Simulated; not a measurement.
Single-point calculation of Gd2CCl

System: Gd2CCl (R-3m, 4 atoms in the cell).
Method: DFT PBE+U, scalar-relativistic, plane waves, PAW, Ueff = 6 eV on Gd f, spin-polarised.

The structure derives from a Materials Project entry. It belongs to a series of runs on one base structure; here: coarse mesh, to find the state of the open shells. Figures and captions count atoms from 1; the log counts them from 0 in places.

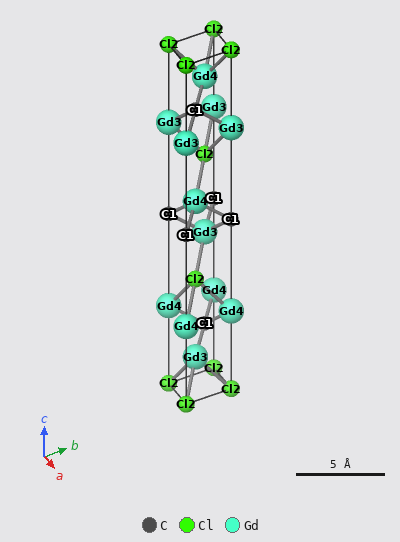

The structure as given in the input (ball-and-stick view of the cell 3 times as large as that of the calculation, set on its symmetry axes, seen slightly off an axis; atoms are numbered from 1 in the order of the input). Near neighbours in the crystal (not all of them lie inside the picture): C has 6 Gd at 2.50 Å; Cl has 6 Gd at 3.02 Å; Gd has 3 C at 2.50 Å and 3 Cl at 3.02 Å.

### The input
```yaml
crystal:
  lattice:
    - [1.8485342963, 1.0672517736, 6.8577217413]
    - [-1.8485342963, 1.0672517736, 6.8577217413]
    - [0.0, -2.1345035471, 6.8577217413]
  atoms:
    - { symbol: C, position: [0.5, 0.5, 0.5] }
    - { symbol: Cl, position: [0.0, 0.0, 0.0] }
    - { symbol: Gd, position: [0.77051407, 0.77051407, 0.77051407], spin: 7.0 }
    - { symbol: Gd, position: [0.22948593, 0.22948593, 0.22948593], spin: 7.0 }
basis:
  ecutwfc: 420
  ecutrho_ratio: 4
kpoints:
  mp_grid: { grid: [4, 4, 4] }
hamiltonian:
  xc: pbe
  hubbard: { sites: [{ species: Gd, l: f, u_eff: 6.0 }] }
scf:
  occupations: { method: gaussian, width: 0.05 }
output:
  forces: true
  stress: true
  eigenvalues: true
  populations: true
  hubbard: { sites: [{ species: Gd, l: f }] }
magnetization:
  spin_polarized: true
```

Launch command:
```bash
dft run input.yaml --threads 4 --pin off --max-ram 6144MiB --backend cpu --events-out ev --progress --plain --runs-dir out
```

### Log
```
basis.fft_grid_basis auto: the FFT boxes are laid along the combinations [[1, 0, -1], [0, 1, -1], [0, 0, 1]] of the cell's own vectors, 3.697, 3.697 and 7.182 Å long. The dense box has 25×25×50 points. Along the cell's own vectors, as sized, it would have 50×50×50, 4.00 times as many. Of the 12 symmetry operations that the crystal satisfies within crystal.symmetry.tolerance (time reversal apart; of a slab, those that keep its plane) the dense box along the cell's own vectors carries 12, and the one as laid loses 8 of those. basis.fft_grid_basis: typed keeps the cell's own vectors: state it where this run's energies or levels are differenced outside the engine with another run's, or held beside a run that keeps those vectors.
C: projections on atomic orbitals take those of the free atom [He] 2s2 2p2, of charge +0.00 (hamiltonian.pseudopotentials.projection_atoms); the dataset's partial waves leave at most 3.7e-9 of an orbital's norm unspanned inside its sphere
Cl: projections on atomic orbitals take those of the free atom [Ne] 3s2 3p5, of charge +0.00 (hamiltonian.pseudopotentials.projection_atoms); the dataset's partial waves leave at most 2.1e-7 of an orbital's norm unspanned inside its sphere
Gd: projections on atomic orbitals take those of the free atom [Kr 4d10] 4f7 5s2 5p6 5d1 6s2, of charge +0.00 (hamiltonian.pseudopotentials.projection_atoms); the dataset's partial waves leave at most 2.5e-4 of an orbital's norm unspanned inside its sphere
Engine: dft, aarch64-unknown-linux-gnu
Pseudopotentials: kind: paw
Pseudopotential: C, paw, valence charge 4, recommended cutoff 420 eV (normal), C.paw
Pseudopotential: Cl, paw, valence charge 7, recommended cutoff 420 eV (normal), Cl.paw
Pseudopotential: Gd, paw, valence charge 18, recommended cutoff 420 eV (normal), Gd.paw
Functional definition: PBE
  parameter kappa = 0.804
  parameter beta = 0.06672455060314922
  exchange = pbe_x(kappa = kappa, mu = beta*pi^2/3)
  correlation = pbe_c(beta = beta)
Crystal: 4 atoms, lattice volume = 81.176 Å³
Basis set: ecut = 420 eV, 1571 PW (Γ), FFT grids on a1−a3, a2−a3, a3, exchange–correlation on 50×50×100 points (8 copies of the dense FFT grid, shifted against one another)
Bands: 37, of which v1, the nominal top of the filled ones, is band 24 counted from 1 (23 counted from 0)
Symmetry: 12 space group operations
Space group: R-3m (ITA 166), of the structure as read, at distance tolerance 4.3e-5 Å
Magnetic group: BNS 166.97 (UNI 1327), of the structure as read, at distance tolerance 4.3e-5 Å
k-points: 13 of 64
Non-local potential: C, projectors of the file, l = 0: 2, l = 1: 2, l = 2: 1
Non-local potential: Cl, projectors of the file, l = 0: 2, l = 1: 2, l = 2: 2
Non-local potential: Gd, projectors of the file, l = 0: 3, l = 1: 2, l = 2: 2, l = 3: 3
PAW form: soft (Blöchl's): semilocal exchange-correlation on the pseudo side does not see the compensation charge
PAW one-centre angular grid: C, 110 points (default); XC on 64 Gauss nodes
PAW one-centre angular grid: Cl, 110 points (default); XC on 64 Gauss nodes
PAW one-centre angular grid: Gd, 590 points (default); XC on 64 Gauss nodes
Initial density: superposition of atomic densities (chi_scale 0.1, normalization cell, long waves kept (reshape's long-wave potential 0.24 eV rms))
Starting moments: Σ|m| = 14 μB on 2 of 4 sites
Initial wavefunctions: pseudopotential atomic-orbital guess
Functional: x = pbe(κ = 0.804, μ = 0.2195149727645171), c = pbe(β = 0.06672455060314922)
SCF iter   1: F=—  HF=-20012.425987 eV  |F-HF|=—  |Δ(HF+E_count)|=         —  Δρ=8.93e-2 (↑8.70e-2 ↓8.93e-2)  dr2=1.19e2  dr2_m=4.55e-1  M=14.041 μB ∫|m|=14.151 μB  β_m=0.30  ethr=3.10e-3  ⟨swp⟩=5.7  Hψ=3594  notcnv=0
Mixer restart at iter 1: flushing history
preconditioner: auto → Kerker (q_TF=auto, 2.491 Å⁻¹)  [metal: Δε(μ)=0.022 eV  Ē_g=13.465 eV  σ=0.050 eV  W_gap=0.24  n_scr=28 (ndim 8)  ℏωp=27.0 eV  f_vac=0.000  D(μ)=1.65/eV (n_scr^D=4)]
spin=Collinear: Kerker preconditioning applied to the charge; magnetization (m = ρ↑ − ρ↓) channel mixes plain (no charge-response kernel on spin).
SCF iter   2: F=—  HF=-20003.609469 eV  |F-HF|=—  |Δ(HF+E_count)|=    8.82e0  Δρ=4.75e-2 (↑3.92e-2 ↓4.75e-2)  dr2=2.78e1  dr2_m=3.80e-1  M=14.090 μB ∫|m|=14.359 μB  β_m=0.42  ethr=3.10e-3  ⟨swp⟩=3.2  Hψ=2158  notcnv=0  defer=57
SCF iter   3: F=—  HF=-20001.337215 eV  |F-HF|=—  |Δ(HF+E_count)|=    2.27e0  Δρ=2.56e-2 (↑2.17e-2 ↓2.56e-2)  dr2=9.74e0  dr2_m=1.36e-1  M=14.322 μB ∫|m|=14.572 μB  β_m=0.55  ethr=3.10e-3  ⟨swp⟩=3.4  Hψ=2124  notcnv=0  defer=68
SCF iter   4: F=—  HF=-19999.992764 eV  |F-HF|=—  |Δ(HF+E_count)|=    1.34e0  Δρ=1.33e-2 (↑1.33e-2 ↓1.17e-2)  dr2=3.43e0  dr2_m=4.63e-3  M=14.569 μB ∫|m|=14.841 μB  β_m=0.66  ethr=3.10e-3  ⟨swp⟩=3.7  Hψ=1895  notcnv=0  defer=61
SCF iter   5: F=—  HF=-19999.390540 eV  |F-HF|=—  |Δ(HF+E_count)|=   6.02e-1  Δρ=8.80e-3 (↑8.00e-3 ↓8.80e-3)  dr2=1.75e0  dr2_m=2.13e-3  M=14.625 μB ∫|m|=14.947 μB  β_m=0.68  ethr=3.10e-3  ⟨swp⟩=3.5  Hψ=1697  notcnv=0  defer=59
SCF iter   6: F=—  HF=-19998.994817 eV  |F-HF|=—  |Δ(HF+E_count)|=   3.96e-1  Δρ=6.49e-3 (↑4.77e-3 ↓6.49e-3)  dr2=5.68e-1  dr2_m=2.86e-3  M=14.625 μB ∫|m|=15.001 μB  β_m=0.70  ethr=3.10e-3  ⟨swp⟩=3.9  Hψ=1695  notcnv=0  defer=59
SCF iter   7: F=—  HF=-19998.897548 eV  |F-HF|=—  |Δ(HF+E_count)|=   9.73e-2  Δρ=3.89e-3 (↑3.24e-3 ↓3.89e-3)  dr2=2.13e-1  dr2_m=2.86e-4  M=14.625 μB ∫|m|=15.007 μB  β_m=0.81  ethr=1.21e-3  ⟨swp⟩=3.6  Hψ=1659  notcnv=0  defer=57
SCF iter   8: F=—  HF=-19998.842879 eV  |F-HF|=—  |Δ(HF+E_count)|=         —  Δρ=1.69e-3 (↑1.21e-3 ↓1.69e-3)  dr2=2.54e-2  dr2_m=1.39e-4  M=14.609 μB ∫|m|=14.984 μB  β_m=0.81  ethr=4.53e-4  ⟨swp⟩=3.9  Hψ=1795  notcnv=0  defer=57
Mixer restart at iter 8: flushing history
SCF iter   9: F=—  HF=-19998.839111 eV  |F-HF|=—  |Δ(HF+E_count)|=   3.77e-3  Δρ=9.07e-4 (↑8.48e-4 ↓9.07e-4)  dr2=9.00e-3  dr2_m=8.94e-5  M=14.590 μB ∫|m|=14.959 μB  β_m=0.90  ethr=5.40e-5  ⟨swp⟩=4.6  Hψ=1883  notcnv=0  defer=52
SCF iter  10: F=—  HF=-19998.838396 eV  |F-HF|=—  |Δ(HF+E_count)|=   7.15e-4  Δρ=7.10e-4 (↑7.10e-4 ↓6.00e-4)  dr2=2.98e-3  dr2_m=9.64e-5  M=14.559 μB ∫|m|=14.924 μB  β_m=0.76  ethr=1.92e-5  ⟨swp⟩=2.4  Hψ=1588  notcnv=0  defer=53
SCF iter  11: F=—  HF=-19998.837683 eV  |F-HF|=—  |Δ(HF+E_count)|=   7.13e-4  Δρ=3.60e-4 (↑3.08e-4 ↓3.60e-4)  dr2=5.37e-4  dr2_m=4.63e-5  M=14.527 μB ∫|m|=14.890 μB  β_m=0.88  ethr=6.34e-6  ⟨swp⟩=3.0  Hψ=1754  notcnv=0  defer=53
SCF iter  12: F=—  HF=-19998.838068 eV  |F-HF|=—  |Δ(HF+E_count)|=   3.85e-4  Δρ=2.48e-4 (↑2.48e-4 ↓1.98e-4)  dr2=4.22e-5  dr2_m=2.87e-5  M=14.485 μB ∫|m|=14.847 μB  β_m=0.94  ethr=1.14e-6  ⟨swp⟩=2.5  Hψ=1634  notcnv=0  defer=53
SCF iter  13: F=—  HF=-19998.838307 eV  |F-HF|=—  |Δ(HF+E_count)|=   2.39e-4  Δρ=1.50e-4 (↑1.45e-4 ↓1.50e-4)  dr2=3.31e-5  dr2_m=1.23e-5  M=14.459 μB ∫|m|=14.819 μB  β_m=0.97  ethr=8.98e-8  ⟨swp⟩=2.6  Hψ=1608  notcnv=0  defer=53
SCF iter  14: F=—  HF=-19998.838392 eV  |F-HF|=—  |Δ(HF+E_count)|=   8.51e-5  Δρ=1.02e-4 (↑1.02e-4 ↓7.43e-5)  dr2=1.24e-5  dr2_m=4.47e-6  M=14.444 μB ∫|m|=14.802 μB  β_m=0.98  ethr=7.04e-8  ⟨swp⟩=2.5  Hψ=1541  notcnv=0  defer=53
SCF iter  15: F=—  HF=-19998.838436 eV  |F-HF|=—  |Δ(HF+E_count)|=   4.35e-5  Δρ=2.88e-5 (↑2.55e-5 ↓2.88e-5)  dr2=4.06e-6  dr2_m=2.09e-7  M=14.428 μB ∫|m|=14.784 μB  β_m=0.99  ethr=2.64e-8  ⟨swp⟩=3.0  Hψ=1693  notcnv=0  defer=53
SCF iter  16: F=—  HF=-19998.838438 eV  |F-HF|=—  |Δ(HF+E_count)|=   2.03e-6  Δρ=5.94e-6 (↑5.94e-6 ↓5.24e-6)  dr2=1.46e-7  dr2_m=2.39e-9  M=14.425 μB ∫|m|=14.779 μB  β_m=1.00  ethr=8.63e-9  ⟨swp⟩=2.1  Hψ=1523  notcnv=0  defer=53
SCF iter  17: F=-19998.838438 eV  HF=-19998.838438 eV  |F-HF|=4.65e-9  |Δ(HF+E_count)|=   1.19e-7  Δρ=1.70e-6 (↑1.69e-6 ↓1.70e-6)  dr2=1.14e-8  dr2_m=5.16e-10  M=14.425 μB ∫|m|=14.779 μB  ethr=2.13e-10  ⟨swp⟩=11.8  Hψ=6104  notcnv=0
SCF 1 converged in 17 iterations: F = -19998.838438 eV  dr2 = 1.14e-8
  greatest PAW one-centre occupation: 0.999 electrons in one spin orbital (limit 2), on the Gd atom at site 3 (counted from 0), in its partial waves of l = 0
```

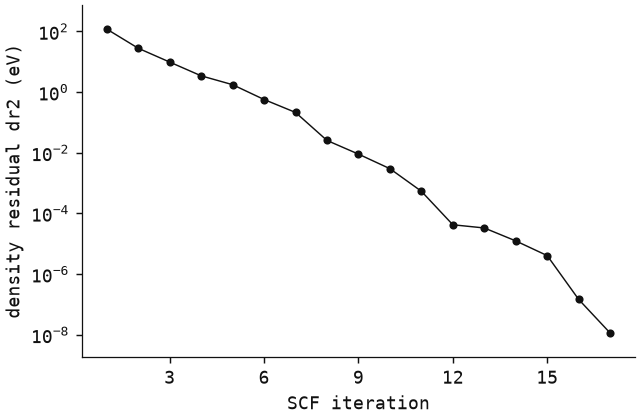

Convergence of the self-consistent field: density residual dr2 against the SCF iteration. The residual falls at every step.

```
SCF converged after 17 iterations
Magnetization: 14.4248 μB (30.7124 up, 16.2876 down)
Absolute magnetization: 14.7795 μB (∫|ρ↑−ρ↓|, with the PAW one-centre terms)
Spin contamination: 0.0327 ħ² per cell (⟨S²⟩ above its minimum at these occupations)
Per-site moments (μB) at R_I (Å): [(-0.16187659360999318, 1.0292995142103365), (-0.0065606140604669285, 1.2457642422925637), (6.989643462428831, 1.0292995142103365), (6.989643462428832, 1.0292995142103372)]
Free energy (F): -19998.838438 eV
Harris-Foulkes:  -19998.838438 eV  (|F-HF|=4.65e-9)
Internal energy: -19998.834906 eV  (E = F + TS)
E sigma→0 (E₀):  -19998.836672 eV
Entropy (-TS):   -0.003532 eV (-0.883 meV/atom)
Fermi energy:    13.484153 eV
--- Per-component energies (eV) ---
  E_band       = -23.645560
  E_kinetic    = 1063.355454
  E_local      = -4591.080884  (includes V_loc(G=0)·N_el)
  E_nonlocal   = 623.545763
  E_hartree    = 1910.081380
  E_xc         = -626.956231
  E_vxc        = -694.344344  (∫ρ·V_xc dr)
  E_hubbard    = 0.191226  (on-site DFT+U / exact-exchange correction)
  E_vhub       = -41.730065  (the Hubbard potential's part of the band-sum identity)
  E_paw        = -13651.619498  (= ΣΔE_a)
  E_vpaw       = -203.556150  (= ΣTr[D̂ρ^β])
  E_aug_tail   = 0.000094  (compensation charges beyond the density's cutoff)
  E_ewald      = -4726.352210
  E_smearing   = -0.003532  (= −TS)
  E_closure    = -0.000000  (closes the sum)
  Σ components = -19998.838438   (vs F -19998.838438, Δ=0.00e0)
--- Forces (eV/Å), atoms counted from 1 ---
  atom   1  C      0.00000000     0.00000000     0.00000000
  atom   2  Cl    -0.00000000     0.00000000    -0.00000000
  atom   3  Gd     0.00000000    -0.00000000    -0.22209884
  atom   4  Gd     0.00000000     0.00000000     0.22209884
  max |Σ_I F_I| component: 5.75e-32 eV/Å
--- Stress (GPa, compression-positive) ---
        1.241705       0.000000       0.000000
        0.000000       1.241705       0.000000
        0.000000       0.000000       1.359017
  P = ⅓ Tr σ = 1.2808 GPa (12.808 kbar)
--- Band table (eV; the first three rows and the last of 26) ---
  k-point 0 ↑: bands = ["-31.9405", "-31.8636", "-9.8651", "-9.1473", "-9.1453", "-9.1453", "-9.0403", "-9.0403", "-4.8461", "3.8567", "5.2829", "5.3134", "5.3134", "5.3472", "5.3768", "5.3768", "5.4128", "5.4537", "5.4537", "5.4689", "5.4689", "5.5121", "5.5202", "5.5805", "6.1537", "7.8083", "7.8083", "10.2291", "11.5422", "11.5422", "14.0935", "14.2574", "14.2719", "14.2719", "15.6914", "15.6914", "16.9376"]
  k-point 1 ↑: bands = ["-31.9147", "-31.8575", "-9.7519", "-9.4629", "-9.2798", "-9.2324", "-9.1177", "-9.0656", "-4.6921", "4.0931", "5.3015", "5.3313", "5.3463", "5.3668", "5.3872", "5.3926", "5.4170", "5.4387", "5.4390", "5.4476", "5.4667", "5.4687", "5.4788", "5.6072", "6.4204", "6.8808", "7.6308", "10.5677", "10.8689", "11.6192", "13.0218", "14.5914", "15.1246", "15.4894", "15.6455", "16.1308", "17.0629"]
  k-point 2 ↑: bands = ["-31.8825", "-31.8575", "-9.7623", "-9.6799", "-9.3393", "-9.3094", "-9.2039", "-9.0997", "-4.5609", "4.2455", "5.3104", "5.3621", "5.3776", "5.3887", "5.3928", "5.4068", "5.4261", "5.4354", "5.4361", "5.4439", "5.4485", "5.4684", "5.4769", "5.4864", "5.9495", "6.9385", "7.4474", "9.8267", "11.5933", "11.6268", "12.3957", "14.7366", "15.7712", "16.7643", "16.9765", "17.0407", "18.0821"]
  k-point 12 ↓: bands = ["-28.8272", "-28.7316", "-7.6243", "-7.1609", "-6.8083", "-6.8083", "-6.6913", "-6.6913", "-4.5691", "3.8733", "6.7787", "7.8169", "7.8169", "9.7825", "11.3486", "11.3486", "14.5706", "15.4543", "15.4780", "15.4780", "16.1188", "16.2488", "16.3046", "16.3046", "16.4964", "16.5164", "16.5164", "16.6375", "16.6375", "16.7882", "16.7882", "16.8519", "16.8667", "17.0114", "17.6862", "17.6862", "17.8848"]
Occupation matrices written to [file]
--- Löwdin populations: 4 sites ---
  site symbol       q [e]    m [muB]
     0      C      4.6663    -0.2035
     1     Cl      7.2008    -0.0127
     2     Gd     17.5275     7.3169
     3     Gd     17.5275     7.3169
  spilling = 0.001658 (of n_electrons = 47.000000)
--- Occupation matrices: 2 shells (run DFT+U table (all-electron-ortho-atomic); ε = 8.95e-5) ---
  Gd2 f_4F: site group C3v (3m)
  Gd2 f_4F up     Tr n = 6.9934  λ = 0.998 0.999 0.999 0.999 0.999 0.999 1.000  [y(3x2-y2) 0.53 A1(1.00) | 2× z(x2-y2) 0.50 E(1.00) | 2× xz2 0.50 E(1.00) | x(x2-3y2) 1.00 A2(1.00) | z3 0.53 A1(1.00)]
  Gd2 f_4F dn     Tr n = 0.0254  λ = 0.001 0.002 0.002 0.004 0.004 0.006 0.006  [z3 0.67 A1(1.00) | 2× xz2 0.34 E(1.00) | x(x2-3y2) 1.00 A2(1.00) | y(3x2-y2) 0.67 A1(1.00) | 2× z(x2-y2) 0.34 E(1.00)]
  Gd3 f_4F: site group C3v (3m)
  Gd3 f_4F up     Tr n = 6.9934  λ = 0.998 0.999 0.999 0.999 0.999 0.999 1.000  [y(3x2-y2) 0.53 A1(1.00) | 2× z(x2-y2) 0.50 E(1.00) | 2× xz2 0.50 E(1.00) | x(x2-3y2) 1.00 A2(1.00) | z3 0.53 A1(1.00)]
  Gd3 f_4F dn     Tr n = 0.0254  λ = 0.001 0.002 0.002 0.004 0.004 0.006 0.006  [z3 0.67 A1(1.00) | 2× xz2 0.34 E(1.00) | x(x2-3y2) 1.00 A2(1.00) | y(3x2-y2) 0.67 A1(1.00) | 2× z(x2-y2) 0.34 E(1.00)]
  Tr n, λ and their labels are of the run-group-symmetrised matrices; stabiliser: 12 of 24 elements of G0×{1,Θ} (closed), max defect 3.4e-15 at τ = 1.9e-5
```

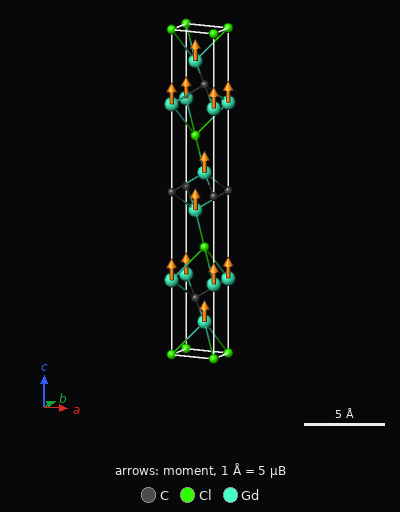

Magnetic moments of the sites as orange arrows (ball-and-stick view of the cell 3 times as large as that of the calculation, set on its symmetry axes, seen slightly off an axis); small moments hardly show. The run is collinear, so the axis drawn is arbitrary. Site moments: Gd3, Gd4 (6.99 μB); C1 (−0.16 μB). They are counted near the atoms and needn't add up to the moment of the cell. Atoms are counted from 1 in the order of the input.

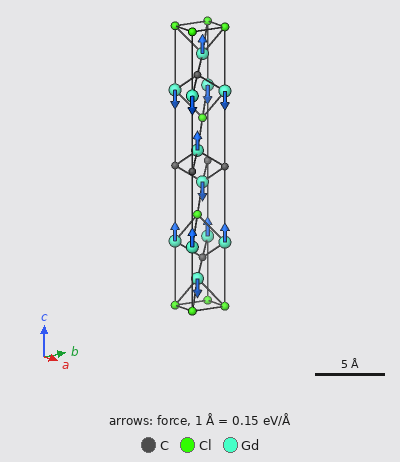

Forces on the atoms as blue arrows (ball-and-stick view of the cell 3 times as large as that of the calculation, set on its symmetry axes, seen slightly off an axis). The largest act on Gd3, Gd4 (0.22 eV/Å). Atoms are counted from 1 in the order of the input and aren't labelled in the picture. 

### Summary

- outcome: converged
- space group (tolerance 0.01 Å): R-3m (166)
- electrons treated: 47
- free energy: −19998.8384 eV
- Fermi energy: 13.484 eV
- gap on the k-point mesh: none (metallic)
- net moment of the cell: 14.42 μB
- integrated absolute moment: 14.78 μB
- pressure: 1.28 GPa
- largest force (length of the vector): 0.222 eV/Å
- hardware: 4 threads of Arm Neoverse V2, 24 GiB of memory available, shared host
- wall time: 3.2 s (CPU time 11 s)
- peak memory: 0.47 GiB

The k-point mesh is coarse (a preliminary or cheap run), so energies and forces are approximate. DFT+U on an f shell has many self-consistent states, and spin–orbit coupling is left out here.
